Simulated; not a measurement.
# Ru_Al in AlN (F-43m), charge +2, part 2 of 2

One charge state (+2) of a substitutional impurity in AlN (F-43m), run in a cell of 54 host atoms with 1 Al taken out and 1 Ru put in.

Plane-wave PAW DFT, r2SCAN; relaxation and single points of a defect supercell at fixed charge in a uniform background.

So far: Set-up; Geometry, r2SCAN.

## 3. Single point on the relaxed structure

Level of this step: plane-wave PAW DFT, r2SCAN; single point of a charged defect supercell on the structure relaxed with r2SCAN; PAW set soft_1.

The relaxed structure is kept and the sampling changed to a 2×2×2 shifted mesh. This run also reports how far each state near the gap is spread, and the spin density at the nuclei.

The sampling is now a 2×2×2 shifted mesh.

qp2_M3.point/input.yaml reads:

```yaml
crystal:
  checkpoint: "../qp2_M3.relax.run"
  host: checkpoint
total_charge: 2
basis:
  ecutwfc: 500
  xc_grid: 2
hamiltonian:
  xc: r2scan
  pseudopotentials: { kind: paw, paw: { folder: soft_1 } }
kpoints:
  mp_grid: { grid: [2, 2, 2], shift: [0.5, 0.5, 0.5] }
magnetization:
  spin_polarized: true
  initial_magnetization: 3
  spin_locking: { lock_magnetization: hard }
scf:
  occupations: { method: fermi_dirac, width: 0.01 }
  max_iter: 100
output:
  forces: true
  eigenvalues: true
  charged_corrections:
    epsilon: 4.64
    static_epsilon: 8.51
    defect_position: [0.333333, 0.666667, 0.666667]
  eigenstates: { localisation: true }
  populations: true
  efg: {}
checkpoint:
  read: "../qp2_M3.relax.run"
  write: "../qp2_M3.point.run"
  compress: false
  write_wavefunctions: false
  write_every: 100000
```

Run with:

```bash
dft run input.yaml --threads 4 --pin off --max-ram 7536MiB --backend cpu --events-out ev --progress --plain --runs-dir out
```

Numbers of over 12 decimals in the logs are rounded to 6 here.

Log:

```text
[...]
crystal.checkpoint: the structure is that of <dir>, a `relax` run, at its step 7: its result, under r2scan at a charge of 2 e; 54 atoms read, 1 with a starting moment; crystal.structure_sha256 for this input is
Ru: output.efg is read without spin–orbit coupling, which moves field gradients at and beside such atoms by some per cent and up to a factor of two; PAW files take it under magnetization.noncollinear and magnetization.spin_orbit
[...]
Crystal: 54 atoms, lattice volume = 563.102 Å³
Basis set: ecut = 500 eV, 14331 PW (Γ), exchange–correlation on 144×144×144 points (8 copies of the dense FFT grid, shifted against one another)
Bands: 169, of which v1, the nominal top of the filled ones, is band 114 counted from 1 (113 counted from 0)
Symmetry: 1 space group operations
[...]
k-points: 4 of 8 (time reversal used)
[...]
Stability of the state it starts from, as read at its close in the collinear treatment: not read, because the mixer in use, unlike msr1, does not test its closes by its own steps (another_mixer); its run was given moments
Starting moments: Σ|m| = 3 μB on 1 of 54 sites; this step starts from the density that it was given
[...]
SCF iter  10: F=-30428.789403 eV  HF=-30428.789403 eV  |F-HF|=4.84e-9  |Δ(HF+E_count)|=   6.43e-8  Δρ=2.87e-6 (↑2.87e-6 ↓2.13e-6)  dr2=7.88e-8  dr2_τ=1.05e-9  dr2_m=2.61e-9  M=3.000 μB ∫|m|=3.138 μB  ethr=4.41e-11  ⟨swp⟩=13.5  Hψ=7182  notcnv=0
SCF 1 converged in 10 iterations: F = -30428.789403 eV  dr2 = 7.88e-8
[...]
this state was not tested for a lower state beside it, because the mixer in use, unlike msr1, does not test its closes by its own steps (another_mixer; see scf.mixing.algorithm and scf.lower_state_search)
SCF converged after 10 iterations
Magnetization: 3.0000 μB (115.0000 up, 112.0000 down)
Absolute magnetization: 3.1415 μB (∫|ρ↑−ρ↓|, with the PAW one-centre terms)
[...]
Per-site moments (μB) at R_I (Å): [(3.877494293763184e-5, 0.777640), (-0.0001487, 0.775362), (7.7868040962997e-5, 0.776702), [... 51 left out ...]
Free energy (F): -30428.789403 eV
[...]
Internal energy: -30428.789403 eV  (E = F + TS)
E sigma→0 (E₀):  -30428.789403 eV
Entropy (-TS):   -0.000000 eV (-0.000 meV/atom)
Fermi energy:    8.602749 (↑ 8.779636, ↓ 7.806910) eV
[...]
--- Forces (eV/Å), atoms counted from 1 ---
  atom   1  Al     0.03734003     0.03631806     0.03644701
  atom   2  N     -0.04430186    -0.04112023    -0.04108742
  [... 2 atoms left out ...]
  atom   5  Al     0.06630778    -0.00433820    -0.01316812
  [... 7 atoms left out ...]
  atom  13  Al     0.06697258    -0.01871512    -0.00562426
  [... 4 atoms left out ...]
  atom  18  N     -0.20682826     0.02881550     0.01555950
  [... 4 atoms left out ...]
  atom  23  Al     0.02749179     0.01265491     0.02545180
  [... 6 atoms left out ...]
  atom  30  N      0.02585987    -0.21130112     0.02091219
  atom  31  Al     0.02836100     0.02194900     0.01203613
  [... 2 atoms left out ...]
  atom  34  N      0.01805141     0.02644456    -0.20337525
  atom  35  Ru     0.09969891     0.08674392     0.09433168
  atom  36  N     -0.03028801    -0.03701644    -0.03096753
  [... 16 atoms left out ...]
  atom  53  Al     0.01442053     0.02542920     0.02670829
  [... 1 atom left out ...]
  max |Σ_I F_I| component: 1.52e-2 eV/Å
--- PAW observables at the nuclei: V_zz in 10²¹ V/m², potentials from the cell's mean, atoms counted from 1 ---
  [... 8 lines on atoms farther from the defect left out ...]
  atom   5  Al V_zz =    +2.642244   η = 0.0817   by run symmetry: allowed
            electrostatic potential = -1231.028200 V   contact ρ = 10108.226102 e/Å³   contact ρ_s (e/Å³): all electrons +0.103675, valence +0.097235
  [... 14 lines on atoms farther from the defect left out ...]
  atom  13  Al V_zz =    +2.642197   η = 0.0857   by run symmetry: allowed
[...]
atom  18  N  V_zz =    +4.548913   η = 0.3358   by run symmetry: allowed
[...]
atom  23  Al V_zz =    +1.392889   η = 0.0792   by run symmetry: allowed
[...]
atom  30  N  V_zz =    +4.484147   η = 0.3432   by run symmetry: allowed
[...]
atom  31  Al V_zz =    +1.411717   η = 0.0669   by run symmetry: allowed
[...]
atom  34  N  V_zz =    +4.561471   η = 0.3344   by run symmetry: allowed
[...]
atom  35  Ru V_zz =   -24.510114   η = 0.0364   by run symmetry: allowed
[...]
atom  36  N  V_zz =    +0.776734   η = 0.0231   by run symmetry: allowed
[...]
atom  53  Al V_zz =    +1.409087   η = 0.0671   by run symmetry: allowed
[...]
--- Charged-cell corrections in eV (Makov–Payne, q = +2.000 e, ε = 4.640 of the electrons, 8.510 with the ions) ---
[...]
E_corr1          = +2.170906  (monopole, q²α_M/2εL)
  F Makov-Payne    = n/a  (the rows are of the electrons' constant alone; dft place-levels tells what screens the charge)
[...]
--- Band table (eV; the first three rows and the last of 8) ---
[...]
[... further k-points left out ...]
--- Löwdin populations: 54 sites ---
  site symbol       q [e]    m [muB]
     0     Al      1.8643    -0.0004
     1      N      6.0341    -0.0001
  [... 2 atoms left out ...]
     4     Al      1.8799     0.0078
  [... 7 atoms left out ...]
    12     Al      1.8800     0.0078
  [... 4 atoms left out ...]
    17      N      5.7844     0.1537
  [... 4 atoms left out ...]
    22     Al      1.8829     0.0071
  [... 6 atoms left out ...]
    29      N      5.7879     0.1581
    30     Al      1.8831     0.0066
  [... 2 atoms left out ...]
    33      N      5.7835     0.1526
    34     Ru     14.6093     1.8435
    35      N      5.9249     0.3872
  [... 16 atoms left out ...]
    52     Al      1.8831     0.0067
  [... 1 atom left out ...]
  spilling = 0.007538 (of n_electrons = 227.000000)
```

Wall time 1.8 min (4 threads of Arm Neoverse V1, shared host); peak memory 3.1 GiB; 7.1 min of CPU time.

In the SCF lines HF is the Harris–Foulkes energy and dr2 the Hartree energy of the density residual, in eV; the loop may stop once dr2 is under the threshold and the program's other checks hold. Hψ counts applications of the Hamiltonian.

Under r2SCAN at a 2×2×2 shifted mesh the largest force component on this structure is 0.21 eV/Å, so it isn't at rest in these settings.

From eigenstates.tsv, first k-point; energies on the run's zero. The participation number counts the atoms that a state is spread over, of 54; bands count from 0.

```tsv
spin	band	energy (eV)	occupation	participation	largest share on	share
down	106	6.679	1.00	24.3	N10	0.10
down	107	6.709	1.00	26.4	N44	0.06
down	108	6.800	1.00	27.7	N38	0.06
down	109	6.800	1.00	27.7	N38	0.06
down	110	7.045	1.00	23.5	N44	0.08
down	111	7.045	1.00	23.5	N40	0.08
down	112	8.575	0.00	2.9	Ru35	0.57
down	113	8.577	0.00	3.0	Ru35	0.56
down	114	9.840	0.00	4.4	Ru35	0.43
down	115	9.848	0.00	4.4	Ru35	0.43
down	116	10.061	0.00	4.3	Ru35	0.44
up	109	6.773	1.00	26.0	N10	0.07
up	110	7.029	1.00	23.4	N2	0.09
up	111	7.029	1.00	23.4	N40	0.09
up	112	7.061	1.00	10.7	Ru35	0.24
up	113	7.061	1.00	10.7	Ru35	0.24
up	114	8.602	1.00	4.6	Ru35	0.38
up	115	9.299	0.00	4.6	Ru35	0.40
up	116	9.299	0.00	4.6	Ru35	0.40
up	117	12.174	0.00	45.2	Ru35	0.05
up	118	12.335	0.00	48.3	N10	0.04
up	119	12.372	0.00	46.3	Al9	0.04
```

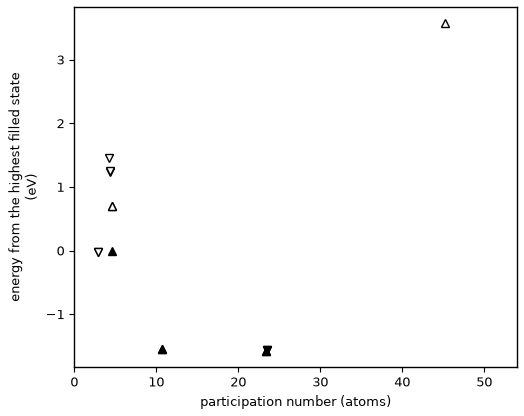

States next to the filling edge at the first k-point: energy against spread. Filled marks are occupied, open marks empty; triangles up and down are the spins.

Under r2SCAN at the first k-point of a 2×2×2 shifted mesh, the highest filled state is spin up, spread over 5 of 54 atoms, and the lowest empty one, 0.03 eV below it, is spin down, spread over 3 of 54 atoms.

Valence electrons by atom (Löwdin), nearest atoms first, with the excess over far atoms of the same element, which can also hold differences between inequivalent host sites (the log counts sites from 0):

```tsv
atom	distance from the centre (Å)	electrons	excess
Ru35	0.08	14.609	-
N18	1.92	5.784	-0.246
N34	1.93	5.783	-0.247
N30	1.93	5.788	-0.243
N36	1.95	5.925	-0.106
Al31	3.13	1.883	0.019
Al23	3.13	1.883	0.018
Al53	3.13	1.883	0.019
```

The largest moments in the atoms' spheres: Ru35 1.33, N36 0.26, N30 0.12, N18 0.12, N34 0.11, N24 0.02 μB.

Isotropic hyperfine couplings from the contact spin densities (Fermi contact term with core polarisation, no dipolar part), the largest:

```tsv
atom	isotope	distance from the centre (Å)	contact spin density (e/Å³)	A (MHz)
Ru35	101Ru	0.08	-4.89	55.7
N36	14N	1.95	0.933	14.9
Al33	27Al	3.15	0.189	10.9
Al17	27Al	3.15	0.189	10.9
Al29	27Al	3.15	0.187	10.8
Al21	27Al	3.15	0.104	6.0
Al5	27Al	3.14	0.104	6.0
Al51	27Al	3.15	0.101	5.8
Al47	27Al	3.15	0.101	5.8
Al13	27Al	3.14	0.100	5.8
```

From the caveats of place-levels on the r2SCAN run of this state at a 2×2×2 shifted mesh, each cut to its opening words:

- charge +2 (3 μB): it parts from the run that its charge is read beside by 2 carriers, of which the mean alone is read, by its potential at epsilon 4.64, taken for that of held [...]
- charge +2 (3 μB): its alignment with the host at atomic sites is doubtful: the mean over the far sites moves by -0.1701 eV from their farther parts to their nearer, more than [...]
- charge +2 (3 μB): its moments are held at its close (magnetization.spin_locking), by a field of 0.028 eV a Bohr magneton, and its energy and levels are of the state that this [...]
- charge +2 (3 μB): flagged: stability check not made

## 4. Summary of results

| Property | Result |
| --- | --- |
| charge | +2 |
| total moment | 3.00 μB, locked in the input |
| energy over the lowest state of this charge, uncorrected | 0.76 eV |
| energy gained in the first finished relaxation of this state as set up | 2.13 eV, from the randomly displaced start |
| largest displacement from the ideal sites | 0.08 Å |
| neighbours of Ru35 | N 1.90, N 1.90, N 1.90, N 2.03, Al 3.09, Al 3.09, Al 3.09 Å |
| correction by place-levels, image charge and alignment (r2SCAN) | 1.83 eV |
| move of Ru35 off its site | 0.08 Å |
| highest filled state at the first k-point | spin up, spread over 5 of 54 atoms |
| lowest empty state at the first k-point | 0.03 eV below it, spin down, spread over 3 of 54 atoms |
| largest moment in an atom's sphere | 1.33 μB on Ru35 |

In words: At charge +2 the cell relaxes by 2.13 eV from its start (a figure that depends in part on that start) in its first finished relaxation; after the last one (r2SCAN) atoms stand up to 0.08 Å from the ideal sites; at the first k-point the highest filled state is spread over 5 of 54 atoms and the lowest empty one lies 0.03 eV below it. place-levels (r2SCAN) holds charge +2 at 1 μB (lowest) and 3 μB (0.79 eV over the lowest), and puts (+2/+1) at 0.62 eV above the valence top, with a gap of 3.92 eV. Another run of this charge, with another spin or start, lies 0.76 eV lower under r2SCAN at a 2×2×2 shifted mesh, so this is not the ground state. The energy fell by 2.133 eV from the randomly displaced start; against the sites as typed, Al29 ends farthest off, by 0.08 Å, once the mean shift is taken out. Keep in mind: r2SCAN makes the gap too small and tends to spread out bound carriers; spin–orbit coupling, which can matter with heavy atoms, is left out; force components of up to 0.21 eV/Å remain in a run at the final settings.

[Logs are printed without paths, hosts, clocks, repeated set-up lines and the standing remarks that a program may print on its own settings, such as how far it seeks lower states.]

[Hosts, paths, dates, database ids (printed as entryN), source tags and the programs' standing remarks are cut or masked in the printed files.]

[A defect's name tells the site on which it was built; relaxed atoms can leave that site.]

[For some hosts the program warned that the k-mesh of the response run may be too coarse for force constants and the static dielectric constant; such warnings are not shown here.]
